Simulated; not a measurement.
**C5ClO5Re: single points with varied inputs**

How do the results and run time of C5ClO5Re respond when the settings are drawn wide?

Program: an electronic-structure code, Gaussian basis. Level of theory: the settings change from run to run. These are calculated values, not measurements.

## Step 1: The relaxed structure

The geometry comes from an earlier relaxation with PBE0-D4 in a triple-zeta def2 set; it is a stationary point, not always the lowest conformer. Re takes a core potential in def2 sets; no spin-orbit term is included.

SMILES `[O+]#[C][Re-5]([Cl])([C]#[O+])([C]#[O+])([C]#[O+])[C]#[O+]`, 12 atoms, charge 0, spin multiplicity 1.

Atoms are counted from 1 here; the program's logs count them from 0.

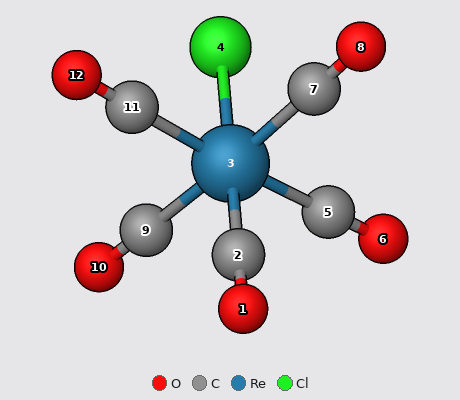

The structure; oxygen red, carbon grey, rhenium blue, chlorine green; atoms are numbered from 1 in the order of the file.

## Step 2: CCSD(T)/def2-mTZVP

Options: 4 DIIS vectors.

Input file in.yaml:

```yaml
crystal:
  periodic: [false, false, false]
  atoms:
    - {symbol: O, position_ang: [0.709734, -0.545191, 2.801008]}
    - {symbol: C, position_ang: [0.433718, -0.333108, 1.711390]}
    - {symbol: Re, position_ang: [-0.033628, 0.025815, -0.132688]}
    - {symbol: Cl, position_ang: [-0.628332, 0.482309, -2.478204]}
    - {symbol: C, position_ang: [-1.230233, 1.559798, 0.383335]}
    - {symbol: O, position_ang: [-1.904789, 2.423331, 0.662990]}
    - {symbol: C, position_ang: [-1.610237, -1.223428, -0.062252]}
    - {symbol: O, position_ang: [-2.498288, -1.923017, -0.032946]}
    - {symbol: C, position_ang: [1.503417, 1.305404, -0.359297]}
    - {symbol: O, position_ang: [2.364082, 2.026006, -0.496827]}
    - {symbol: C, position_ang: [1.123588, -1.477745, -0.804521]}
    - {symbol: O, position_ang: [1.770968, -2.320173, -1.191998]}
basis:
  gaussian: {orbitals: def2-mTZVP}
hamiltonian: {xc: {name: HF}}
correlation: {method: ccsd_t, diis_vectors: 4}
```

The run is started by

```bash
$ dft run in.yaml --threads 4 --pin off --events-out ev --progress --plain --max-ram 46080MiB --backend cuda --devices 0, --max-vram 37GiB
```

What it wrote (excerpt; [...] marks lines left out):

```text
Functional definition: HF
  name "HF"
  cite "Fock, Z. Phys. 61, 126 (1930) doi:10.1007/BF01340294"
  parent pbe
[...]
2527 factors; integrals over basis functions are off by at most 3.8e-4 eV
[...]
mean field -29961.35658708 eV, -1101.0595460383 hartree, gradient 4.4e-6 eV, S^2 0.000000; 2 other end points of the search recorded, 0 dependent functions left out
15 core orbitals not correlated: weight in the atoms' cores, before any rotation towards them, 1.000 or more for the frozen orbitals, at most 0.000 for the correlated occupied ones
reference -29961.35658708 eV, -1101.0595460383 hartree; 36, 36 occupied and 222, 222 virtual orbitals, 2527 factors
second order -56.78100410 eV of doubles, -0.00000000 eV of singles
cycle   1  -52.57421903 eV  change     4.2e0 eV  update   3.1e-1
[...]
cycle  12  -55.55868767 eV  change   -5.9e-5 eV  update   1.4e-5
perturbative correction -2.89124018 eV, -0.1062511167 hartree
Total energy: -30019.80651493 eV, -1103.2075412679 hartree
```

Wall time 23 s (1 × H100 (card shared with other runs) with 4 threads of AMD EPYC 7R13, shared host).

T1 0.023.

## Step 3: r2SCANh/ANO-RCC-VTZP

Set apart from the defaults: atoms shaken by 0.08 Å.

Input file in.yaml:

```yaml
crystal:
  periodic: [false, false, false]
  atoms:
    - {symbol: O, position_ang: [0.799006, -0.474962, 2.779434]}
    - {symbol: C, position_ang: [0.413148, -0.254525, 1.737187]}
    - {symbol: Re, position_ang: [0.093472, 0.053017, -0.142635]}
    - {symbol: Cl, position_ang: [-0.489172, 0.434348, -2.424060]}
    - {symbol: C, position_ang: [-1.249982, 1.630608, 0.458129]}
    - {symbol: O, position_ang: [-1.951635, 2.321632, 0.804909]}
    - {symbol: C, position_ang: [-1.595746, -1.186687, -0.098450]}
    - {symbol: O, position_ang: [-2.483705, -1.914137, -0.095265]}
    - {symbol: C, position_ang: [1.379116, 1.195718, -0.298025]}
    - {symbol: O, position_ang: [2.366469, 2.002873, -0.338277]}
    - {symbol: C, position_ang: [1.092403, -1.595313, -0.765983]}
    - {symbol: O, position_ang: [1.767459, -2.303127, -1.118898]}
basis:
  gaussian: {orbitals: ANO-RCC-VTZP}
hamiltonian: {xc: {name: r2SCANh}}
```

Launched as before.

What it wrote (excerpt; [...] marks lines left out):

```text
Functional definition: r2SCANh
  name "r2SCANh"
  cite "Bursch, Neugebauer, Ehlert & Grimme, J. Chem. Phys. 156, 134105 (2022) doi:10.1063/5.0086040"
  cite "Furness, Kaplan, Ning, Perdew & Sun, J. Phys. Chem. Lett. 11, 8208 (2020) doi:10.1021/acs.jpclett.0c02405"
  cite "Furness, Kaplan, Ning, Perdew & Sun, J. Phys. Chem. Lett. 11, 9248 (2020) doi:10.1021/acs.jpclett.0c03077"
  parent r2scan
[...]
3538 factors; their error is unknown
[...]
mean field -482303.66305385 eV, -17724.3327000647 hartree, gradient 2.0e-5 eV, S^2 0.000000; 0 other end points of the search recorded, 0 dependent functions left out
reference -482303.66308142 eV, -17724.3327010776 hartree; 81, 81 occupied and 357, 357 virtual orbitals, 3538 factors
Total energy: -482303.66308142 eV, -17724.3327010776 hartree
Relativity: scalar
```

Wall time 11 s (1 × H100 (card shared with other runs) with 4 threads of AMD EPYC 7R13, shared host); peak host memory 1.5 GiB.

## Step 4: SPW92/ANO-RCC-VTZP

Input file in.yaml:

```yaml
crystal:
  periodic: [false, false, false]
  atoms:
    - {symbol: O, position_ang: [0.709734, -0.545191, 2.801008]}
    - {symbol: C, position_ang: [0.433718, -0.333108, 1.711390]}
    - {symbol: Re, position_ang: [-0.033628, 0.025815, -0.132688]}
    - {symbol: Cl, position_ang: [-0.628332, 0.482309, -2.478204]}
    - {symbol: C, position_ang: [-1.230233, 1.559798, 0.383335]}
    - {symbol: O, position_ang: [-1.904789, 2.423331, 0.662990]}
    - {symbol: C, position_ang: [-1.610237, -1.223428, -0.062252]}
    - {symbol: O, position_ang: [-2.498288, -1.923017, -0.032946]}
    - {symbol: C, position_ang: [1.503417, 1.305404, -0.359297]}
    - {symbol: O, position_ang: [2.364082, 2.026006, -0.496827]}
    - {symbol: C, position_ang: [1.123588, -1.477745, -0.804521]}
    - {symbol: O, position_ang: [1.770968, -2.320173, -1.191998]}
basis:
  gaussian: {orbitals: ANO-RCC-VTZP}
hamiltonian: {xc: {name: SPW92}}
```

Launched as before.

What it wrote:

```text
Functional definition: SPW92
  name "SPW92"
  cite "Dirac, Proc. Camb. Phil. Soc. 26, 376 (1930) doi:10.1017/S0305004100016108"
  cite "Slater, Phys. Rev. 81, 385 (1951) doi:10.1103/PhysRev.81.385"
  cite "Perdew & Wang, Phys. Rev. B 45, 13244 (1992) doi:10.1103/PhysRevB.45.13244"
  exchange = slater_x
  correlation = pw_c
3374 factors; their error is unknown
mean field evaluation 1: about -481857.5102 eV, gradient 9.1e1 eV
mean field evaluation 2: about -481800.3400 eV, gradient 2.2e2 eV
mean field evaluation 4: about -481866.2580 eV, gradient 3.7e1 eV
mean field evaluation 8: about -481868.4240 eV, gradient 8.2e-1 eV
mean field evaluation 16: about -481868.3532 eV, gradient 1.0e-3 eV
mean field -481868.35317505 eV, -17708.3353570823 hartree, gradient 6.0e-5 eV, S^2 0.000000; 0 other end points of the search recorded, 0 dependent functions left out
reference -481868.35326885 eV, -17708.3353605291 hartree; 81, 81 occupied and 357, 357 virtual orbitals, 3374 factors
Total energy: -481868.35326885 eV, -17708.3353605291 hartree
Relativity: scalar
```

It took 8.6 s on 1 × H100 (card shared with other runs) with 4 threads of AMD EPYC 7R13, shared host; peak host memory 1.4 GiB.

## Step 5: B2PLYP/def2-mTZVPP

Set apart from the defaults: high accuracy.

in.yaml: that of step 4 with these lines changed.

```diff
@@ -16,3 +16,5 @@
 basis:
-  gaussian: {orbitals: ANO-RCC-VTZP}
-hamiltonian: {xc: {name: SPW92}}
+  gaussian: {orbitals: def2-mTZVPP}
+hamiltonian: {xc: {name: B2PLYP}}
+accuracy: high
+output: {forces: true}
```

The command is unchanged.

What it wrote (excerpt; [...] marks lines left out):

```text
Functional definition: B2PLYP
  name "B2PLYP"
  cite "Grimme, J. Chem. Phys. 124, 034108 (2006) doi:10.1063/1.2148954"
  cite "Becke, Phys. Rev. A 38, 3098 (1988) doi:10.1103/PhysRevA.38.3098"
  cite "Lee, Yang & Parr, Phys. Rev. B 37, 785 (1988) doi:10.1103/PhysRevB.37.785"
[...]
5381 factors; integrals over basis functions are off by at most 2.6e-7 eV
[...]
mean field -30043.02854969 eV, -1104.0609353051 hartree, gradient 6.9e-8 eV, S^2 0.000000; 0 other end points of the search recorded, 0 dependent functions left out
15 core orbitals not correlated: weight in the atoms' cores, before any rotation towards them, 1.000 or more for the frozen orbitals, at most 0.000 for the correlated occupied ones
reference -30043.02858353 eV, -1104.0609365485 hartree; 36, 36 occupied and 227, 227 virtual orbitals, 5381 factors
second order -73.61572403 eV of doubles, -0.00000000 eV of singles
[...]
Atom 2 at    -0.033628     0.025815    -0.132688 Å, force     0.038229    -0.029342     0.151050 eV/Å
Atom 3 at    -0.628332     0.482309    -2.478204 Å, force    -0.120791     0.092826    -0.476873 eV/Å
Atom 4 at    -1.230233     1.559798     0.383335 Å, force     0.469716    -0.606036    -0.235970 eV/Å
Atom 5 at    -1.904789     2.423331     0.662990 Å, force    -0.761105     0.973891     0.313002 eV/Å
Atom 6 at    -1.610237    -1.223428    -0.062252 Å, force     0.621357     0.504175    -0.058008 eV/Å
Atom 7 at    -2.498288    -1.923017    -0.032946 Å, force    -1.001688    -0.788263     0.030801 eV/Å
Atom 8 at     1.503417     1.305404    -0.359297 Å, force    -0.620642    -0.504474     0.060457 eV/Å
Atom 9 at     2.364082     2.026006    -0.496827 Å, force     0.969556     0.812743    -0.157232 eV/Å
Atom 10 at     1.123588    -1.477745    -0.804521 Å, force    -0.469377     0.605506     0.237854 eV/Å
Atom 11 at     1.770968    -2.320173    -1.191998 Å, force     0.729266    -0.949308    -0.439085 eV/Å
Dipole moment:     0.145864    -0.111986     0.575377 e Å
```

It took 16 s on 1 × H100 (card shared with other runs) with 4 threads of AMD EPYC 7R13, shared host; peak host memory 3.5 GiB.

Largest force 1.344 eV/Å, dipole 2.90 D.

## Step 6: PBE-QIDH/def2-mTZVPP

Options: a grid of angular degree 23, the search for lower states set to off.

in.yaml: that of step 5 with these lines changed.

```diff
@@ -16,5 +16,4 @@
 basis:
-  gaussian: {orbitals: def2-mTZVPP}
-hamiltonian: {xc: {name: B2PLYP}}
-accuracy: high
-output: {forces: true}
+  gaussian: {orbitals: def2-mTZVPP, final_grid: {core_spheres: 8, valence_spheres: 7, degree: 23}}
+hamiltonian: {xc: {name: PBE-QIDH}}
+scf: {lower_state_search: off}
```

The command is unchanged.

What it wrote (excerpt; [...] marks lines left out):

```text
Functional definition: PBE-QIDH
  name "PBE-QIDH"
  cite "Brémond, Sancho-García, Pérez-Jiménez & Adamo, J. Chem. Phys. 141, 031101 (2014) doi:10.1063/1.4890314"
  cite "Perdew, Burke & Ernzerhof, Phys. Rev. Lett. 77, 3865 (1996) doi:10.1103/PhysRevLett.77.3865"
[...]
2598 factors; integrals over basis functions are off by at most 9.9e-4 eV
[...]
mean field -30027.78559231 eV, -1103.5007669532 hartree, gradient 6.8e-6 eV, S^2 0.000000; 0 other end points of the search recorded, 0 dependent functions left out
15 core orbitals not correlated: weight in the atoms' cores, before any rotation towards them, 1.000 or more for the frozen orbitals, at most 0.000 for the correlated occupied ones
reference -30027.78560747 eV, -1103.5007675106 hartree; 36, 36 occupied and 227, 227 virtual orbitals, 2598 factors
second order -67.23260061 eV of doubles, -0.00000000 eV of singles
Total energy: -30050.19647434 eV, -1104.3243516774 hartree
Checks for a lower state left out: stability, starts, cluster_reference, orbital_swaps, neighbouring_geometries, increment
```

Wall time 3.2 s (1 × H100 (card shared with other runs) with 4 threads of AMD EPYC 7R13, shared host); peak host memory 1.5 GiB.

## Step 7: SVWN5/def2-mTZVPP

Set apart from the defaults: unrestricted orbitals, atoms shaken by 0.08 Å.

Input file in.yaml:

```yaml
crystal:
  periodic: [false, false, false]
  atoms:
    - {symbol: O, position_ang: [0.690289, -0.580578, 2.851708]}
    - {symbol: C, position_ang: [0.544230, -0.262341, 1.755066]}
    - {symbol: Re, position_ang: [-0.149146, -0.185039, -0.101363]}
    - {symbol: Cl, position_ang: [-0.482728, 0.363731, -2.401033]}
    - {symbol: C, position_ang: [-1.186818, 1.535444, 0.477653]}
    - {symbol: O, position_ang: [-1.866183, 2.395197, 0.664620]}
    - {symbol: C, position_ang: [-1.668718, -1.085345, 0.007891]}
    - {symbol: O, position_ang: [-2.457712, -1.833486, 0.026654]}
    - {symbol: C, position_ang: [1.394589, 1.221355, -0.475946]}
    - {symbol: O, position_ang: [2.288540, 2.018570, -0.389462]}
    - {symbol: C, position_ang: [1.144096, -1.507314, -0.883649]}
    - {symbol: O, position_ang: [1.728996, -2.334376, -1.298340]}
basis:
  gaussian: {orbitals: def2-mTZVPP}
magnetization: {spin_polarized: true, initial_magnetization: 0}
hamiltonian: {xc: {name: SVWN5}}
```

Same command.

What it wrote:

```text
Functional definition: SVWN5
  name "SVWN5"
  cite "Dirac, Proc. Camb. Phil. Soc. 26, 376 (1930) doi:10.1017/S0305004100016108"
  cite "Slater, Phys. Rev. 81, 385 (1951) doi:10.1103/PhysRev.81.385"
  cite "Vosko, Wilk & Nusair, Can. J. Phys. 58, 1200 (1980) doi:10.1139/p80-159"
  exchange = slater_x
  correlation = vwn5_c
2252 factors; their error is unknown
mean field evaluation 1: about -29908.3619 eV, gradient 5.9e1 eV
mean field evaluation 2: about -29841.1807 eV, gradient 1.4e2 eV
mean field evaluation 4: about -29918.6186 eV, gradient 2.1e1 eV
mean field evaluation 8: about -29920.3329 eV, gradient 1.6e0 eV
mean field evaluation 16: about -29920.3295 eV, gradient 3.9e-2 eV
mean field -29920.32946805 eV, -1099.5518272230 hartree, gradient 2.8e-5 eV, S^2 0.000000; 0 other end points of the search recorded, 0 dependent functions left out
reference -29920.32950951 eV, -1099.5518287467 hartree; 51, 51 occupied and 227, 227 virtual orbitals, 2252 factors
Total energy: -29920.32950951 eV, -1099.5518287467 hartree
```

Wall time 3.4 s (1 × H100 (card shared with other runs) with 4 threads of AMD EPYC 7R13, shared host).

⟨S²⟩ 0.000.

(Continued in part 2 of 2.)
